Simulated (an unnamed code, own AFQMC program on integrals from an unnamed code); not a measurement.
# BC (doublet): AFQMC on the coupled-cluster ladder at distance B1–C2 = 2.084 Å, 6-31G

How near does AFQMC come to the top of the ladder for BC (doublet)?

Method: 6-31G, frozen cores; program: unnamed code, Gaussian basis, and an in-house AFQMC program on its integrals; all values are calculated.

The runs, in order: Full CI; PBE (unrestricted); r2SCAN (unrestricted); PBE0 (unrestricted); B3LYP (unrestricted); wB97M-V (unrestricted); B2PLYP (unrestricted); CCSD(T) on UHF; Full CI; Full CI (quartet); CCSDT(Q) on UHF; CCSDTQ on UHF; Phaseless AFQMC, CISD trial on UHF; Phaseless AFQMC, CISD trial on UHF; Phaseless AFQMC, CISD trial on UHF; CCSD(T) on ROHF; Full CI in the symmetry of the determinant; Full CI; CCSDT(Q) on ROHF; CCSDTQ on ROHF; Phaseless AFQMC, CISD trial on ROHF; Phaseless AFQMC, CISD trial on ROHF; Phaseless AFQMC, CISD trial on ROHF.

10 further runs of the same task are left out: 1 for a known fault of the program, 9 that didn't finish.

**1. What is computed**

The geometry derives from a PBE0/def2-TZVP stationary point (not a proven minimum). One bond is set to the value named and the two fragments are kept rigid.

2 atoms, charge 0, spin multiplicity 2.

Atoms are counted from 1 here; the program's logs count them from 0.

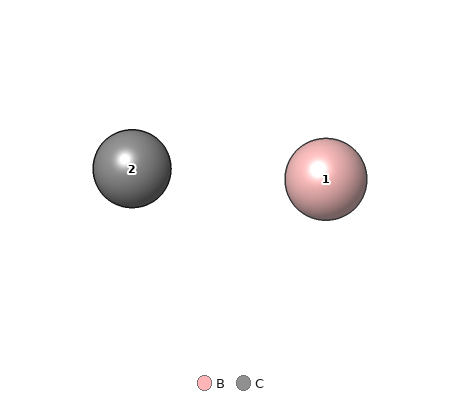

The geometry (boron pink, carbon grey); atoms are numbered from 1 in the order of the file.

**2. Full CI**

File in.yaml:

```yaml
crystal:
  periodic: [false, false, false]
  atoms:
    - {symbol: B, position_ang: [0.000000, 0.000000, 0.000000]}
    - {symbol: C, position_ang: [0.000000, 0.000000, 2.084000]}
basis:
  gaussian: {orbitals: 6-31G}
magnetization: {spin_polarized: false, initial_magnetization: 1}
correlation: {method: fci, electrons: outside_noble_gas}
```

Started as:

```bash
$ dft run in.yaml --threads 1 --pin off --events-out ev --progress --plain --max-ram 24576MiB --backend cuda --devices 0, --max-vram 18GiB
```

Log (excerpt; [...] marks lines left out):

```text
Functional definition: HF
  name "HF"
  cite "Fock, Z. Phys. 61, 126 (1930) doi:10.1007/BF01340294"
  parent pbe
[...]
403 factors; integrals over basis functions are off by at most 7.0e-8 eV
[...]
mean field -1692.37834009 eV, -62.1937568631 hartree, gradient 4.9e-6 eV, S^2 0.750000; 12 other end points of the search recorded, 0 dependent functions left out
[...]
determinant -1692.37834009 eV, -62.1937568631 hartree, with singles and doubles -1695.79244422 eV, -62.3192228756 hartree
determinant -1691.23676244 eV, -62.1518046581 hartree, with singles and doubles -1695.32717390 eV, -62.3021245070 hartree
determinant -1690.29708261 eV, -62.1172720614 hartree, with singles and doubles -1694.78832415 eV, -62.2823221436 hartree
determinant -1692.37834009 eV, -62.1937568631 hartree, with singles and doubles -1695.79307216 eV, -62.3192459521 hartree
determinant -1691.23676244 eV, -62.1518046581 hartree, with singles and doubles -1695.32766098 eV, -62.3021424067 hartree
unrestricted determinant -1693.18899273 eV, -62.2235477980 hartree, S^2 1.8850
2 core orbitals not correlated: weight in the atoms' cores, before any rotation towards them, 1.000 or more for the frozen orbitals, at most 0.000 for the correlated occupied ones
reference -1692.37834009 eV, -62.1937568631 hartree; 4, 3 occupied and 12, 13 virtual orbitals, 403 factors
state -1695.94625810 eV, -62.3248754316 hartree
Total energy: -1695.94625810 eV, -62.3248754316 hartree
```

It took 9 s on 1 × NVIDIA H100 80GB HBM3 with 1 thread of AMD EPYC 7R13 (Zen 3), shared host; peak host memory 1.5 GiB.

From the report: 254,800 determinants, symmetry B2.

**3. PBE (unrestricted)**

File in.yaml:

```yaml
crystal:
  periodic: [false, false, false]
  atoms:
    - {symbol: B, position_ang: [0.000000, 0.000000, 0.000000]}
    - {symbol: C, position_ang: [0.000000, 0.000000, 2.084000]}
basis:
  gaussian: {orbitals: 6-31G}
magnetization: {spin_polarized: true, initial_magnetization: 1}
hamiltonian: {xc: {name: PBE}}
output: {orbitals: {seedname: orbitals}}
```

Started as:

```bash
$ dft run in.yaml --threads 1 --pin off --events-out ev --progress --plain --max-ram 8192MiB --backend cpu
```

Log (excerpt; [...] marks lines left out):

```text
Functional definition: PBE
  name "PBE"
  cite "Perdew, Burke & Ernzerhof, Phys. Rev. Lett. 77, 3865 (1996) doi:10.1103/PhysRevLett.77.3865"
  parent pbe
[...]
253 factors; integrals over basis functions are off by at most 1.6e-4 eV
[...]
mean field -1700.22458405 eV, -62.4821010100 hartree, gradient 5.2e-6 eV, S^2 1.753642; 19 other end points of the search recorded, 0 dependent functions left out
reference -1700.22460826 eV, -62.4821019000 hartree; 6, 5 occupied and 12, 13 virtual orbitals, 253 factors
Total energy: -1700.22460826 eV, -62.4821019000 hartree
```

It took 2.3 s on 1 thread of AMD EPYC 7R13 (Zen 3), shared host; peak memory 1.5 GiB.

From the report: ⟨S²⟩ of the determinant 1.754 (pure doublet: 0.75). The determinant is far from a pure spin state, so its energy mixes those of several spin states (harmless only where they are near-degenerate, as at dissociation).

**4. r2SCAN (unrestricted)**

Changes to in.yaml since step 3:

```diff
@@ -8,3 +8,2 @@
 magnetization: {spin_polarized: true, initial_magnetization: 1}
-hamiltonian: {xc: {name: PBE}}
-output: {orbitals: {seedname: orbitals}}
+hamiltonian: {xc: {name: r2SCAN}}
```

Launched as before.

Log (excerpt; [...] marks lines left out):

```text
Functional definition: r2SCAN
  name "r2SCAN"
  cite "Furness, Kaplan, Ning, Perdew & Sun, J. Phys. Chem. Lett. 11, 8208 (2020) doi:10.1021/acs.jpclett.0c02405"
  cite "Furness, Kaplan, Ning, Perdew & Sun, J. Phys. Chem. Lett. 11, 9248 (2020) doi:10.1021/acs.jpclett.0c03077"
  parent r2scan
[...]
253 factors; integrals over basis functions are off by at most 1.6e-4 eV
[...]
mean field -1701.57447747 eV, -62.5317086783 hartree, gradient 8.0e-6 eV, S^2 1.791631; 19 other end points of the search recorded, 0 dependent functions left out
reference -1701.57448336 eV, -62.5317088947 hartree; 6, 5 occupied and 12, 13 virtual orbitals, 253 factors
Total energy: -1701.57448336 eV, -62.5317088947 hartree
```

It took 4.7 s on 1 thread of AMD EPYC 7R13 (Zen 3), shared host; peak memory 1.5 GiB.

From the report: ⟨S²⟩ of the determinant 1.792 (pure doublet: 0.75). The determinant is far from a pure spin state, so its energy mixes those of several spin states (harmless only where they are near-degenerate, as at dissociation).

**5. PBE0 (unrestricted)**

Changes to in.yaml since step 4:

```diff
@@ -8,2 +8,3 @@
 magnetization: {spin_polarized: true, initial_magnetization: 1}
-hamiltonian: {xc: {name: r2SCAN}}
+hamiltonian: {xc: {name: PBE0}}
+output: {orbitals: {seedname: orbitals}}
```

Launched as before.

Log (excerpt; [...] marks lines left out):

```text
Functional definition: PBE0
  name "PBE0"
  cite "Adamo & Barone, J. Chem. Phys. 110, 6158 (1999) doi:10.1063/1.478522"
  cite "Perdew, Burke & Ernzerhof, Phys. Rev. Lett. 77, 3865 (1996) doi:10.1103/PhysRevLett.77.3865"
  parent pbe
[...]
253 factors; integrals over basis functions are off by at most 1.6e-4 eV
[...]
mean field -1700.23442653 eV, -62.4824627147 hartree, gradient 4.7e-6 eV, S^2 1.747052; 10 other end points of the search recorded, 0 dependent functions left out
reference -1700.23444474 eV, -62.4824633838 hartree; 6, 5 occupied and 12, 13 virtual orbitals, 253 factors
Total energy: -1700.23444474 eV, -62.4824633838 hartree
```

Run time: 1.2 s. Hardware: 1 thread of AMD EPYC 7R13 (Zen 3), shared host; peak memory 1.5 GiB.

From the report: ⟨S²⟩ of the determinant 1.747 (pure doublet: 0.75). The determinant is far from a pure spin state, so its energy mixes those of several spin states (harmless only where they are near-degenerate, as at dissociation).

**6. B3LYP (unrestricted)**

Changes to in.yaml since step 5:

```diff
@@ -8,3 +8,2 @@
 magnetization: {spin_polarized: true, initial_magnetization: 1}
-hamiltonian: {xc: {name: PBE0}}
-output: {orbitals: {seedname: orbitals}}
+hamiltonian: {xc: {name: B3LYP}}
```

The command is unchanged.

Log (excerpt; [...] marks lines left out):

```text
Functional definition: B3LYP
  name "B3LYP"
  cite "Stephens, Devlin, Chabalowski & Frisch, J. Phys. Chem. 98, 11623 (1994) doi:10.1021/j100096a001"
  cite "Becke, Phys. Rev. A 38, 3098 (1988) doi:10.1103/PhysRevA.38.3098"
  cite "Lee, Yang & Parr, Phys. Rev. B 37, 785 (1988) doi:10.1103/PhysRevB.37.785"
  cite "Vosko, Wilk & Nusair, Can. J. Phys. 58, 1200 (1980) doi:10.1139/p80-159"
[...]
253 factors; integrals over basis functions are off by at most 1.6e-4 eV
[...]
mean field -1702.79257269 eV, -62.5764728521 hartree, gradient 7.0e-6 eV, S^2 1.718737; 12 other end points of the search recorded, 0 dependent functions left out
reference -1702.79275434 eV, -62.5764795276 hartree; 6, 5 occupied and 12, 13 virtual orbitals, 253 factors
Total energy: -1702.79275434 eV, -62.5764795276 hartree
```

Run time: 1.2 s. Hardware: 1 thread of AMD EPYC 7R13 (Zen 3), shared host; peak memory 1.5 GiB.

From the report: ⟨S²⟩ of the determinant 1.719 (pure doublet: 0.75). The determinant is far from a pure spin state, so its energy mixes those of several spin states (harmless only where they are near-degenerate, as at dissociation).

**7. wB97M-V (unrestricted)**

Changes to in.yaml since step 6:

```diff
@@ -8,2 +8,3 @@
 magnetization: {spin_polarized: true, initial_magnetization: 1}
-hamiltonian: {xc: {name: B3LYP}}
+hamiltonian: {xc: {name: wB97M-V}}
+output: {orbitals: {seedname: orbitals}}
```

The command is unchanged.

Log (excerpt; [...] marks lines left out):

```text
Functional definition: wB97M-V
  name "wB97M-V"
  cite "Mardirossian & Head-Gordon, J. Chem. Phys. 144, 214110 (2016) doi:10.1063/1.4952647"
  cite "Becke, J. Chem. Phys. 107, 8554 (1997) doi:10.1063/1.475007"
  cite "Vydrov & Van Voorhis, J. Chem. Phys. 133, 244103 (2010) doi:10.1063/1.3521275"
  # Of w^i u^j: cxij and so on, Table III.
[...]
  gx(w, u) = 1 - cx + cx01*u + cx10*w
[...]
253 factors; integrals over basis functions are off by at most 1.6e-4 eV
78 factors; integrals over basis functions are off by at most 1.0e-5 eV
[...]
mean field -1701.70597845 eV, -62.5365412504 hartree, gradient 1.3e-5 eV, S^2 1.546242; 12 other end points of the search recorded, 0 dependent functions left out
reference -1701.70600052 eV, -62.5365420615 hartree; 6, 5 occupied and 12, 13 virtual orbitals, 253 factors
Total energy: -1701.70600052 eV, -62.5365420615 hartree
```

Wall time 3.7 s (1 thread of AMD EPYC 7R13 (Zen 3), shared host); peak memory 1.5 GiB.

From the report: ⟨S²⟩ of the determinant 1.546 (pure doublet: 0.75). The determinant is far from a pure spin state, so its energy mixes those of several spin states (harmless only where they are near-degenerate, as at dissociation).

**8. B2PLYP (unrestricted)**

Changes to in.yaml since step 7:

```diff
@@ -8,3 +8,3 @@
 magnetization: {spin_polarized: true, initial_magnetization: 1}
-hamiltonian: {xc: {name: wB97M-V}}
-output: {orbitals: {seedname: orbitals}}
+hamiltonian: {xc: {name: B2PLYP}}
+correlation: {electrons: outside_noble_gas}
```

The command is unchanged.

Log (excerpt; [...] marks lines left out):

```text
Functional definition: B2PLYP
  name "B2PLYP"
  cite "Grimme, J. Chem. Phys. 124, 034108 (2006) doi:10.1063/1.2148954"
  cite "Becke, Phys. Rev. A 38, 3098 (1988) doi:10.1103/PhysRevA.38.3098"
  cite "Lee, Yang & Parr, Phys. Rev. B 37, 785 (1988) doi:10.1103/PhysRevB.37.785"
[...]
253 factors; integrals over basis functions are off by at most 1.6e-4 eV
[...]
mean field -1699.46012007 eV, -62.4540074773 hartree, gradient 4.9e-6 eV, S^2 1.744713; 11 other end points of the search recorded, 0 dependent functions left out
2 core orbitals not correlated: weight in the atoms' cores, before any rotation towards them, 1.000 or more for the frozen orbitals, at most 0.000 for the correlated occupied ones
reference -1699.46023619 eV, -62.4540117446 hartree; 4, 3 occupied and 12, 13 virtual orbitals, 253 factors
second order -2.85888671 eV of doubles, -0.00000000 eV of singles
Total energy: -1700.23213560 eV, -62.4823785247 hartree
```

Run time: 1.4 s. Hardware: 1 thread of AMD EPYC 7R13 (Zen 3), shared host; peak memory 1.5 GiB.

From the report: ⟨S²⟩ of the determinant 1.745 (pure doublet: 0.75). The determinant is far from a pure spin state, so its energy mixes those of several spin states (harmless only where they are near-degenerate, as at dissociation).

**9. CCSD(T) on UHF**

Changes to in.yaml since step 8:

```diff
@@ -8,3 +8,2 @@
 magnetization: {spin_polarized: true, initial_magnetization: 1}
-hamiltonian: {xc: {name: B2PLYP}}
-correlation: {electrons: outside_noble_gas}
+correlation: {method: ccsd_t, electrons: outside_noble_gas, hamiltonian_folder: ham}
```

Started as:

```bash
$ dft run in.yaml --threads 1 --pin off --events-out ev --progress --plain --max-ram 24576MiB --backend cuda --devices 0, --max-vram 18GiB
```

Log (excerpt; [...] marks lines left out):

```text
Functional definition: HF
  name "HF"
  cite "Fock, Z. Phys. 61, 126 (1930) doi:10.1007/BF01340294"
  parent pbe
[...]
253 factors; integrals over basis functions are off by at most 1.6e-4 eV
[...]
mean field -1693.18896388 eV, -62.2235467379 hartree, gradient 3.8e-6 eV, S^2 1.884980; 40 other end points of the search recorded, 0 dependent functions left out
determinant -1693.18896388 eV, -62.2235467379 hartree, with singles and doubles -1696.12695596 eV, -62.3315159553 hartree
[...]
second order -1.98578901 eV of doubles, -0.00000000 eV of singles
cycle   1  -3.49188954 eV  change   -6.0e-6 eV  update   1.4e-5
[...]
cycle   7  -3.49191069 eV  change   -1.5e-6 eV  update   1.0e-6
perturbative correction -0.34790992 eV, -0.0127854539 hartree
WARN: in the space of 8 natural orbitals, full CI finds another state of this spin 0.108 eV below this run's state, or below the method's energy where it doesn't find this run's state
WARN: the results are in doubt because among natural orbitals full CI differs from the method by +0.854 eV
Total energy: -1696.57507561 eV, -62.3479840487 hartree
In doubt: among natural orbitals full CI differs from the method by +0.854 eV
```

Run time: 44 s. Hardware: 1 × NVIDIA H100 80GB HBM3 with 1 thread of AMD EPYC 7R13 (Zen 3), shared host; peak host memory 1.5 GiB.

From the report: ⟨S²⟩ of the determinant 1.802 (pure doublet: 0.75); correlation -3.8398 eV; T1 0.074; largest double amplitude 0.25. The determinant is far from a pure spin state, so its energy mixes those of several spin states (harmless only where they are near-degenerate, as at dissociation). The program marks this result as in doubt; its last lines say why.

This run also writes the integrals to the folder ham.

**10. Full CI**

File in.yaml:

```yaml
hamiltonian:
  integrals:
    folder: ../ham
correlation: {method: fci}
```

Same command.

Log:

```text
Functional definition: HF
  name "HF"
  cite "Fock, Z. Phys. 61, 126 (1930) doi:10.1007/BF01340294"
  parent pbe
  exchange = exact_x
  correlation = 0
reference -1692.73525499 eV, -62.2068732437 hartree; 4, 3 occupied and 12, 13 virtual orbitals, 253 factors
state -1697.07079670 eV, -62.3662014627 hartree
Total energy: -1697.07079670 eV, -62.3662014627 hartree
```

Run time: 18 s. Hardware: 1 × NVIDIA H100 80GB HBM3 with 1 thread of AMD EPYC 7R13 (Zen 3), shared host; peak host memory 1.5 GiB.

From the report: 1,019,200 determinants.

**11. Full CI (quartet)**

File in.yaml:

```yaml
crystal:
  periodic: [false, false, false]
  atoms:
    - {symbol: B, position_ang: [0.000000, 0.000000, 0.000000]}
    - {symbol: C, position_ang: [0.000000, 0.000000, 2.084000]}
basis:
  gaussian: {orbitals: 6-31G}
magnetization: {spin_polarized: false, initial_magnetization: 3}
correlation: {method: fci, electrons: outside_noble_gas}
```

Same command.

Log (excerpt; [...] marks lines left out):

```text
Functional definition: HF
  name "HF"
  cite "Fock, Z. Phys. 61, 126 (1930) doi:10.1007/BF01340294"
  parent pbe
[...]
403 factors; integrals over basis functions are off by at most 7.0e-8 eV
[...]
mean field -1693.74516419 eV, -62.2439867224 hartree, gradient 2.4e-6 eV, S^2 3.750000; 8 other end points of the search recorded, 0 dependent functions left out
[...]
determinant -1691.88067882 eV, -62.1754681488 hartree, with singles and doubles -1694.59105791 eV, -62.2750727431 hartree
2 core orbitals not correlated: weight in the atoms' cores, before any rotation towards them, 1.000 or more for the frozen orbitals, at most 0.000 for the correlated occupied ones
reference -1693.74516419 eV, -62.2439867224 hartree; 5, 2 occupied and 11, 14 virtual orbitals, 403 factors
state -1697.07082952 eV, -62.3662026690 hartree
Total energy: -1697.07082952 eV, -62.3662026690 hartree
```

It took 25 s on 1 × NVIDIA H100 80GB HBM3 with 1 thread of AMD EPYC 7R13 (Zen 3), shared host; peak host memory 1.5 GiB.

From the report: 132,480 determinants, symmetry A2.

**12. CCSDT(Q) on UHF**

File in.yaml:

```yaml
crystal:
  periodic: [false, false, false]
  atoms:
    - {symbol: B, position_ang: [0.000000, 0.000000, 0.000000]}
    - {symbol: C, position_ang: [0.000000, 0.000000, 2.084000]}
basis:
  gaussian: {orbitals: 6-31G}
magnetization: {spin_polarized: true, initial_magnetization: 1}
correlation: {method: ccsdt_q, electrons: outside_noble_gas}
```

Launched as before.

Log (excerpt; [...] marks lines left out):

```text
Functional definition: HF
  name "HF"
  cite "Fock, Z. Phys. 61, 126 (1930) doi:10.1007/BF01340294"
  parent pbe
[...]
403 factors; integrals over basis functions are off by at most 7.0e-8 eV
[...]
mean field -1693.18899274 eV, -62.2235477984 hartree, gradient 4.3e-6 eV, S^2 1.884987; 38 other end points of the search recorded, 0 dependent functions left out
determinant -1693.18899274 eV, -62.2235477984 hartree, with singles and doubles -1696.12700105 eV, -62.3315176123 hartree
[...]
second order -1.98580414 eV of doubles, -0.00000000 eV of singles
cycle   1  -2.51807918 eV  change   -5.3e-1 eV  update   1.2e-1
[...]
cycle  41  -4.20431410 eV  change    4.8e-7 eV  update   6.3e-7
perturbative correction -0.18053764 eV, -0.0066346358 hartree
WARN: in the space of 8 natural orbitals, full CI finds another state of this spin 0.096 eV below this run's state, or below the method's energy where it doesn't find this run's state
WARN: the results are in doubt because among natural orbitals full CI differs from the method by +1.284 eV
Total energy: -1697.12014701 eV, -62.3680150533 hartree
In doubt: among natural orbitals full CI differs from the method by +1.284 eV
```

Run time: 51 s. Hardware: 1 × NVIDIA H100 80GB HBM3 with 1 thread of AMD EPYC 7R13 (Zen 3), shared host; peak host memory 1.5 GiB.

From the report: ⟨S²⟩ of the determinant 1.802 (pure doublet: 0.75); correlation -4.3849 eV; T1 0.071; largest double amplitude 0.64. The determinant is far from a pure spin state, so its energy mixes those of several spin states (harmless only where they are near-degenerate, as at dissociation). Mind the lines of doubt at the end of the log.

**13. CCSDTQ on UHF**

Changes to in.yaml since step 12:

```diff
@@ -8,2 +8,2 @@
 magnetization: {spin_polarized: true, initial_magnetization: 1}
-correlation: {method: ccsdt_q, electrons: outside_noble_gas}
+correlation: {method: ccsdtq, electrons: outside_noble_gas}
```

The command is unchanged.

Log (excerpt; [...] marks lines left out):

```text
Functional definition: HF
  name "HF"
  cite "Fock, Z. Phys. 61, 126 (1930) doi:10.1007/BF01340294"
  parent pbe
[...]
403 factors; integrals over basis functions are off by at most 7.0e-8 eV
[...]
mean field -1693.18899274 eV, -62.2235477984 hartree, gradient 4.3e-6 eV, S^2 1.884987; 38 other end points of the search recorded, 0 dependent functions left out
determinant -1693.18899274 eV, -62.2235477984 hartree, with singles and doubles -1696.12700105 eV, -62.3315176123 hartree
[...]
second order -1.98580414 eV of doubles, -0.00000000 eV of singles
cycle   1  -2.51807980 eV  change   -5.3e-1 eV  update   1.2e-1
[...]
cycle  13  -4.32970249 eV  change    3.1e-8 eV  update   4.4e-8
WARN: in the space of 8 natural orbitals, full CI finds another state of this spin 0.093 eV below this run's state, or below the method's energy where it doesn't find this run's state
WARN: the results are in doubt because among natural orbitals full CI differs from the method by +1.269 eV
Total energy: -1697.06499776 eV, -62.3659883559 hartree
In doubt: among natural orbitals full CI differs from the method by +1.269 eV
```

Run time: 71 s. Hardware: 1 × NVIDIA H100 80GB HBM3 with 1 thread of AMD EPYC 7R13 (Zen 3), shared host; peak host memory 1.5 GiB.

From the report: ⟨S²⟩ of the determinant 1.802 (pure doublet: 0.75); correlation -4.3297 eV; T1 0.068; largest double amplitude 0.70. The determinant is far from a pure spin state, so its energy mixes those of several spin states (harmless only where they are near-degenerate, as at dissociation). Mind the lines of doubt at the end of the log.

(Continued in part 2 of 3.)
